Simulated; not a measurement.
**Geometry relaxation of MgZn2S3 (part 1 of 2)**

MgZn2S3 (I4/mmm, 6 atoms in the cell), computed with DFT PBE, scalar-relativistic, plane waves, PAW, no spin polarisation.

The structure was made by a generator, so it may or may not be a known phase. Figures and captions count atoms from 1; the log counts them from 0 in places.

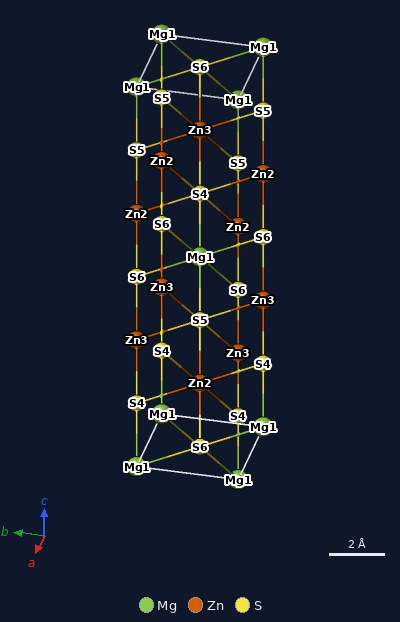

Figure 1. The structure as given in the input (ball-and-stick view of the cell 2 times as large as that of the calculation, set on its symmetry axes, seen at an oblique angle; atoms are numbered from 1 in the order of the input).

Summary

```json
{"quantity": "outcome", "value": "converged"}
{"quantity": "space group (tolerance 0.01 Å)", "value": "I4/mmm (139)"}
{"quantity": "electrons treated", "value": "52"}
{"quantity": "free energy", "value": "−11272.8915 eV"}
{"quantity": "Fermi energy", "value": "7.808 eV"}
{"quantity": "gap on the k-point mesh", "value": "0.40 eV"}
{"quantity": "pressure", "value": "−0.04 GPa"}
{"quantity": "final volume", "value": "102.44 Å³"}
{"quantity": "largest force (length of the vector) at the end", "value": "0.022 eV/Å"}
{"quantity": "final cell", "value": "a = 8.137 Å, b = 8.137 Å, c = 8.137 Å, α = 154.13°, β = 154.13°, γ = 36.91°"}
{"quantity": "hardware", "value": "1 thread of Intel Xeon @ 2.70GHz, 189 GiB of memory available, shared host"}
{"quantity": "wall time", "value": "29 s"}
{"quantity": "peak memory", "value": "0.45 GiB"}
```

The input
```yaml
crystal:
  lattice:
    - [-1.90401153, 1.90401153, 8.0780368]
    - [1.90401153, -1.90401153, 8.0780368]
    - [1.90401153, 1.90401153, -8.0780368]
  atoms:
    - { symbol: Mg, position: [0.0, 0.0, 0.0] }
    - { symbol: Zn, position: [0.66666667, 0.66666667, 0.0] }
    - { symbol: Zn, position: [0.33333333, 0.33333333, 0.0] }
    - { symbol: S, position: [0.16666667, 0.16666667, 0.0] }
    - { symbol: S, position: [0.83333333, 0.83333333, 0.0] }
    - { symbol: S, position: [0.5, 0.5, 0.0] }
basis:
  ecutwfc: 420
kpoints:
  mp_grid: { grid: [6, 6, 6] }
hamiltonian:
  xc: pbe
scf:
  occupations: { method: gaussian, width: 0.1 }
  lower_state_search: "off"
output:
  forces: true
  stress: true
  eigenvalues: true
relax:
  adjacent_minimum: "off"
  f_tol: 0.04
  max_steps: 70
  cell: { stress_tol: 0.4 }
```

Launch command:
```bash
dft run input.yaml --threads 1 --pin off --max-ram 2560MiB --backend cpu --events-out ev --progress --plain --runs-dir out
```

What the program printed
```
basis.fft_grid_basis auto: the FFT boxes are laid along the combinations [[1, 0, 1], [0, 1, 1], [0, 0, 1]] of the cell's own vectors, 3.808, 3.808 and 8.515 Å long. The dense box has 27×27×60 points. Along the cell's own vectors, as sized, it would have 60×60×60, 4.94 times as many. Of the 16 symmetry operations that the crystal satisfies within crystal.symmetry.tolerance (time reversal apart; of a slab, those that keep its plane) the dense box along the cell's own vectors carries 16, and the one as laid loses 12 of those. basis.fft_grid_basis: typed keeps the cell's own vectors: state it where this run's energies or levels are differenced outside the engine with another run's, or held beside a run that keeps those vectors.
Engine: dft, x86_64-unknown-linux-gnu
Pseudopotentials: kind: paw
Pseudopotential: Mg, paw, valence charge 10, recommended cutoff 420 eV (normal), Mg.paw
Pseudopotential: Zn, paw, valence charge 12, recommended cutoff 420 eV (normal), Zn.paw
Pseudopotential: S, paw, valence charge 6, recommended cutoff 420 eV (normal), S.paw
Functional definition: PBE
  parameter kappa = 0.804
  parameter beta = 0.06672455060314922
  exchange = pbe_x(kappa = kappa, mu = beta*pi^2/3)
  correlation = pbe_c(beta = beta)
Crystal: 6 atoms, lattice volume = 117.140 Å³
Basis set: ecut = 420 eV, 2287 PW (Γ), FFT grids on a1+a3, a2+a3, a3, exchange–correlation on 54×54×120 points (8 copies of the dense FFT grid, shifted against one another)
Bands: 32, of which v1, the nominal top of the filled ones, is band 26 counted from 1 (25 counted from 0)
Symmetry: 16 space group operations
Space group: I4/mmm (ITA 139), of the structure as read, at distance tolerance 4.9e-5 Å
k-points: 30 of 216
Non-local potential: Mg, projectors of the file, l = 0: 3, l = 1: 2, l = 2: 1
Non-local potential: Zn, projectors of the file, l = 0: 2, l = 1: 2, l = 2: 3, l = 3: 1
Non-local potential: S, projectors of the file, l = 0: 2, l = 1: 2, l = 2: 2
PAW form: soft (Blöchl's): semilocal exchange-correlation on the pseudo side does not see the compensation charge
PAW one-centre angular grid: Mg, 110 points (default); XC on 64 Gauss nodes
PAW one-centre angular grid: Zn, 590 points (default); XC on 64 Gauss nodes
PAW one-centre angular grid: S, 110 points (default); XC on 64 Gauss nodes
Initial density: superposition of atomic densities (neutral atoms: chi_scale 0, normalization atom), corrected by the library's trained network
Initial wavefunctions: pseudopotential atomic-orbital guess
Functional: x = pbe(κ = 0.804, μ = 0.2195149727645171), c = pbe(β = 0.06672455060314922)
SCF iter   1: F=—  HF=-11272.451939 eV  |F-HF|=—  |Δ(HF+E_count)|=         —  Δρ=1.24e-3  dr2=3.37e-3  ethr=1.77e-3  ⟨swp⟩=6.2  Hψ=4329  notcnv=0
preconditioner: auto → Resta (q_TF=auto, 2.383 Å⁻¹)  ε∞=6.3  [insulator: Δε(μ)=0.275 eV  Ē_g=9.860 eV  σ=0.100 eV  W_gap=0.95  n_scr=26 (ndim 8)  ℏωp=22.8 eV  f_vac=0.000  D(μ)=0.05/eV (n_scr^D=0)  ε∞_Penn≈6.3]
SCF iter   2: F=—  HF=-11272.450846 eV  |F-HF|=—  |Δ(HF+E_count)|=   1.09e-3  Δρ=6.57e-4  dr2=6.91e-4  ethr=6.49e-6  ⟨swp⟩=2.2  Hψ=1836  notcnv=0
SCF iter   3: F=—  HF=-11272.450852 eV  |F-HF|=—  |Δ(HF+E_count)|=   6.03e-6  Δρ=2.56e-4  dr2=1.69e-4  ethr=1.33e-6  ⟨swp⟩=2.6  Hψ=1693  notcnv=0
SCF iter   4: F=—  HF=-11272.450840 eV  |F-HF|=—  |Δ(HF+E_count)|=   1.24e-5  Δρ=1.78e-4  dr2=2.64e-5  ethr=3.25e-7  ⟨swp⟩=2.0  Hψ=1445  notcnv=0
SCF iter   5: F=—  HF=-11272.450642 eV  |F-HF|=—  |Δ(HF+E_count)|=   1.98e-4  Δρ=5.04e-5  dr2=2.68e-6  ethr=5.09e-8  ⟨swp⟩=2.0  Hψ=1454  notcnv=0
SCF iter   6: F=—  HF=-11272.450643 eV  |F-HF|=—  |Δ(HF+E_count)|=   1.45e-6  Δρ=1.60e-5  dr2=3.17e-7  ethr=5.15e-9  ⟨swp⟩=2.0  Hψ=1452  notcnv=0
SCF iter   7: F=-11272.450643 eV  HF=-11272.450643 eV  |F-HF|=3.30e-9  |Δ(HF+E_count)|=   2.34e-7  Δρ=2.62e-6  dr2=7.75e-9  ethr=1.92e-10  ⟨swp⟩=7.9  Hψ=4153  notcnv=0
SCF 1 converged in 7 iterations: F = -11272.450643 eV  dr2 = 7.75e-9
  greatest PAW one-centre occupation: 1.000 electrons in one spin orbital (limit 2), on the Mg atom at site 0 (counted from 0), in its partial waves of l = 0
relax step   1: F+E_penalty+E_count = -11272.45064335 eV  Δ(F+E_penalty+E_count) = +0.000e0 eV  max|allowed force component| = 2.591e-1 eV/Å  Δτ_max = 0.0000 Å  P = -8.156 GPa  Ω = 117.140 Å³  (7 SCF iters, dr2 threshold 1.00e-7 eV, accepted)
Crystal: 6 atoms, lattice volume = 100.907 Å³
Basis set: ecut = 420 eV, 1933 PW (Γ), FFT grids on a1+a3, a2+a3, a3, exchange–correlation on 54×54×120 points (8 copies of the dense FFT grid, shifted against one another)
Initial density: handed on by an earlier stage of this run
Initial wavefunctions: those handed on with the density
iter 1 solved again at ethr=8.08e-5 eV; its pass at ethr=3.10e-3 eV (dr2=4.20e-2 eV) is discarded
SCF iter   1: F=—  HF=-11272.900719 eV  |F-HF|=—  |Δ(HF+E_count)|=         —  Δρ=4.64e-3  dr2=4.11e-2  ethr=8.08e-5  ⟨swp⟩=1.0  Hψ=4767  notcnv=0
preconditioner: auto → Resta (q_TF=auto, 2.443 Å⁻¹)  ε∞=6.5  [insulator: Δε(μ)=0.433 eV  Ē_g=10.489 eV  σ=0.100 eV  W_gap=1.00  n_scr=20 (ndim 8)  ℏωp=24.5 eV  f_vac=0.000  D(μ)=0.00/eV (n_scr^D=0)  ε∞_Penn≈6.5]
SCF iter   2: F=—  HF=-11272.890875 eV  |F-HF|=—  |Δ(HF+E_count)|=   9.84e-3  Δρ=2.73e-3  dr2=1.30e-2  ethr=7.91e-5  ⟨swp⟩=2.1  Hψ=1394  notcnv=0
SCF iter   3: F=—  HF=-11272.889295 eV  |F-HF|=—  |Δ(HF+E_count)|=   1.58e-3  Δρ=1.22e-3  dr2=1.41e-3  ethr=2.49e-5  ⟨swp⟩=2.0  Hψ=1527  notcnv=0
SCF iter   4: F=—  HF=-11272.888690 eV  |F-HF|=—  |Δ(HF+E_count)|=   6.05e-4  Δρ=6.83e-4  dr2=3.81e-4  ethr=2.71e-6  ⟨swp⟩=2.0  Hψ=1498  notcnv=0
SCF iter   5: F=—  HF=-11272.888631 eV  |F-HF|=—  |Δ(HF+E_count)|=   5.94e-5  Δρ=1.40e-4  dr2=2.12e-5  ethr=7.33e-7  ⟨swp⟩=2.0  Hψ=1468  notcnv=0  defer=1
SCF iter   6: F=—  HF=-11272.888640 eV  |F-HF|=—  |Δ(HF+E_count)|=   9.11e-6  Δρ=3.40e-5  dr2=1.14e-6  ethr=4.08e-8  ⟨swp⟩=2.1  Hψ=1717  notcnv=0  defer=1
SCF iter   7: F=-11272.888641 eV  HF=-11272.888641 eV  |F-HF|=7.21e-9  |Δ(HF+E_count)|=   8.04e-7  Δρ=6.09e-6  dr2=3.18e-8  ethr=1.15e-9  ⟨swp⟩=6.3  Hψ=4366  notcnv=0
SCF 2 converged in 7 iterations: F = -11272.888641 eV  dr2 = 3.18e-8
relax step   2: F+E_penalty+E_count = -11272.88864089 eV  Δ(F+E_penalty+E_count) = -4.380e-1 eV  max|allowed force component| = 7.522e-2 eV/Å  Δτ_max = 0.0464 Å  P = +1.206 GPa  Ω = 100.907 Å³  energy of the carried Pulay correction = +4.272e-3 eV  (7 SCF iters, dr2 threshold 6.00e-7 eV, accepted)
Crystal: 6 atoms, lattice volume = 102.719 Å³
Basis set: ecut = 420 eV, 2005 PW (Γ), FFT grids on a1+a3, a2+a3, a3, exchange–correlation on 54×54×120 points (8 copies of the dense FFT grid, shifted against one another)
iter 1 solved again at ethr=2.80e-6 eV; its pass at ethr=3.10e-3 eV (dr2=1.45e-3 eV) is discarded
SCF iter   1: F=—  HF=-11272.895202 eV  |F-HF|=—  |Δ(HF+E_count)|=         —  Δρ=1.25e-3  dr2=1.51e-3  ethr=2.80e-6  ⟨swp⟩=1.9  Hψ=4551  notcnv=0
preconditioner: auto → Resta (q_TF=auto, 2.436 Å⁻¹)  ε∞=6.4  [insulator: Δε(μ)=0.392 eV  Ē_g=10.412 eV  σ=0.100 eV  W_gap=0.99  n_scr=20 (ndim 8)  ℏωp=24.3 eV  f_vac=0.000  D(μ)=0.01/eV (n_scr^D=0)  ε∞_Penn≈6.4]
SCF iter   2: F=—  HF=-11272.894815 eV  |F-HF|=—  |Δ(HF+E_count)|=   3.88e-4  Δρ=6.14e-4  dr2=3.32e-4  ethr=2.80e-6  ⟨swp⟩=2.1  Hψ=1533  notcnv=0
SCF iter   3: F=—  HF=-11272.894703 eV  |F-HF|=—  |Δ(HF+E_count)|=   1.12e-4  Δρ=1.14e-4  dr2=1.79e-5  ethr=6.38e-7  ⟨swp⟩=2.0  Hψ=1527  notcnv=0
SCF iter   4: F=—  HF=-11272.894707 eV  |F-HF|=—  |Δ(HF+E_count)|=   4.00e-6  Δρ=3.46e-5  dr2=9.58e-7  ethr=3.44e-8  ⟨swp⟩=2.6  Hψ=1680  notcnv=0
SCF iter   5: F=—  HF=-11272.894707 eV  |F-HF|=—  |Δ(HF+E_count)|=   2.90e-7  Δρ=3.12e-5  dr2=5.93e-7  ethr=1.15e-9  ⟨swp⟩=6.8  Hψ=4438  notcnv=0
SCF iter   6: F=-11272.894707 eV  HF=-11272.894707 eV  |F-HF|=8.16e-8  |Δ(HF+E_count)|=   2.67e-7  Δρ=9.84e-6  dr2=8.03e-8  ethr=1.14e-9  ⟨swp⟩=4.8  Hψ=3605  notcnv=0
SCF 3 converged in 6 iterations: F = -11272.894707 eV  dr2 = 8.03e-8
relax step   3: F+E_penalty+E_count = -11272.89470690 eV  Δ(F+E_penalty+E_count) = -6.066e-3 eV  max|allowed force component| = 4.335e-2 eV/Å  Δτ_max = 0.0113 Å  P = -0.269 GPa  Ω = 102.719 Å³  energy of the carried Pulay correction = +3.764e-3 eV  (6 SCF iters, dr2 threshold 6.00e-7 eV, accepted)
Crystal: 6 atoms, lattice volume = 102.442 Å³
Basis set: ecut = 420 eV, 1989 PW (Γ), FFT grids on a1+a3, a2+a3, a3, exchange–correlation on 54×54×120 points (8 copies of the dense FFT grid, shifted against one another)
iter 1 solved again at ethr=2.56e-7 eV; its pass at ethr=3.10e-3 eV (dr2=1.33e-4 eV) is discarded
SCF iter   1: F=—  HF=-11272.895601 eV  |F-HF|=—  |Δ(HF+E_count)|=         —  Δρ=4.95e-4  dr2=1.38e-4  ethr=2.56e-7  ⟨swp⟩=2.6  Hψ=4328  notcnv=0
preconditioner: auto → Resta (q_TF=auto, 2.437 Å⁻¹)  ε∞=6.5  [insulator: Δε(μ)=0.404 eV  Ē_g=10.423 eV  σ=0.100 eV  W_gap=1.00  n_scr=20 (ndim 8)  ℏωp=24.3 eV  f_vac=0.000  D(μ)=0.00/eV (n_scr^D=0)  ε∞_Penn≈6.5]
SCF iter   2: F=—  HF=-11272.895555 eV  |F-HF|=—  |Δ(HF+E_count)|=   4.59e-5  Δρ=2.31e-4  dr2=2.78e-5  ethr=2.56e-7  ⟨swp⟩=2.0  Hψ=1234  notcnv=0
SCF iter   3: F=—  HF=-11272.895500 eV  |F-HF|=—  |Δ(HF+E_count)|=   5.47e-5  Δρ=3.00e-5  dr2=1.28e-6  ethr=5.34e-8  ⟨swp⟩=2.0  Hψ=1367  notcnv=0
SCF iter   4: F=—  HF=-11272.895501 eV  |F-HF|=—  |Δ(HF+E_count)|=   3.75e-7  Δρ=1.37e-5  dr2=1.66e-7  ethr=2.45e-9  ⟨swp⟩=2.0  Hψ=1510  notcnv=0
SCF iter   5: F=-11272.895501 eV  HF=-11272.895501 eV  |F-HF|=1.28e-7  |Δ(HF+E_count)|=  3.04e-10  Δρ=1.01e-5  dr2=6.72e-8  ethr=2.26e-10  ⟨swp⟩=4.8  Hψ=3725  notcnv=0
SCF 4 converged in 5 iterations: F = -11272.895501 eV  dr2 = 6.72e-8
relax step   4: F+E_penalty+E_count = -11272.89550066 eV  Δ(F+E_penalty+E_count) = -7.938e-4 eV  max|allowed force component| = 2.203e-2 eV/Å  Δτ_max = 0.0051 Å  P = -0.035 GPa  Ω = 102.442 Å³  energy of the carried Pulay correction = +3.841e-3 eV  (5 SCF iters, dr2 threshold 1.17e-7 eV, accepted)
Basis set: ecut = 420 eV, 1989 PW (Γ), FFT grids on a1+a3, a2+a3, a3, exchange–correlation on 50×50×120 points (8 copies of the dense FFT grid, shifted against one another)
Initial wavefunctions: pseudopotential atomic-orbital guess (no wavefunctions were taken with the density)
iter 1 solved again at ethr=8.63e-8 eV; its pass at ethr=3.10e-3 eV (dr2=4.49e-5 eV) is discarded
SCF iter   1: F=—  HF=-11272.891592 eV  |F-HF|=—  |Δ(HF+E_count)|=         —  Δρ=1.71e-4  dr2=8.84e-6  ethr=8.63e-8  ⟨swp⟩=3.0  Hψ=6637  notcnv=0
preconditioner: auto → Resta (q_TF=auto, 2.437 Å⁻¹)  ε∞=6.5  [insulator: Δε(μ)=0.402 eV  Ē_g=10.423 eV  σ=0.100 eV  W_gap=1.00  n_scr=20 (ndim 8)  ℏωp=24.3 eV  f_vac=0.000  D(μ)=0.01/eV (n_scr^D=0)  ε∞_Penn≈6.5]
SCF iter   2: F=—  HF=-11272.891596 eV  |F-HF|=—  |Δ(HF+E_count)|=   4.26e-6  Δρ=2.70e-4  dr2=3.69e-5  ethr=1.70e-8  ⟨swp⟩=2.0  Hψ=1549  notcnv=0
SCF iter   3: F=—  HF=-11272.891519 eV  |F-HF|=—  |Δ(HF+E_count)|=   7.74e-5  Δρ=5.33e-5  dr2=1.29e-6  ethr=1.70e-8  ⟨swp⟩=2.0  Hψ=1516  notcnv=0
SCF iter   4: F=—  HF=-11272.891515 eV  |F-HF|=—  |Δ(HF+E_count)|=   3.70e-6  Δρ=8.74e-6  dr2=2.53e-8  ethr=2.49e-9  ⟨swp⟩=2.0  Hψ=1494  notcnv=0
SCF iter   5: F=-11272.891516 eV  HF=-11272.891516 eV  |F-HF|=1.54e-9  |Δ(HF+E_count)|=   1.95e-7  Δρ=1.61e-6  dr2=8.63e-10  ethr=7.38e-12  ⟨swp⟩=5.9  Hψ=4163  notcnv=0
SCF 5 converged in 5 iterations: F = -11272.891516 eV  dr2 = 8.63e-10
relax step   5: F+E_penalty+E_count = -11272.89151552 eV  Δ(F+E_penalty+E_count) = +3.985e-3 eV  max|allowed force component| = 2.189e-2 eV/Å  Δτ_max = 0.0000 Å  P = -0.035 GPa  Ω = 102.442 Å³  stress off target by 1.20e-1 GPa  SCF on the basis re-selected at this cell (its energy is not comparable with the rows above)  (5 SCF iters)
```

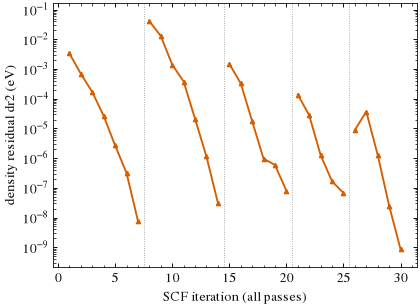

Figure 2. Convergence of the self-consistent field: density residual dr2 against the SCF iteration. The dotted lines part the SCF passes of the relaxation: geometry steps, rejected trials and re-solves on a re-selected basis. The 5 passes take 5 to 7 iterations each, 30 in all.
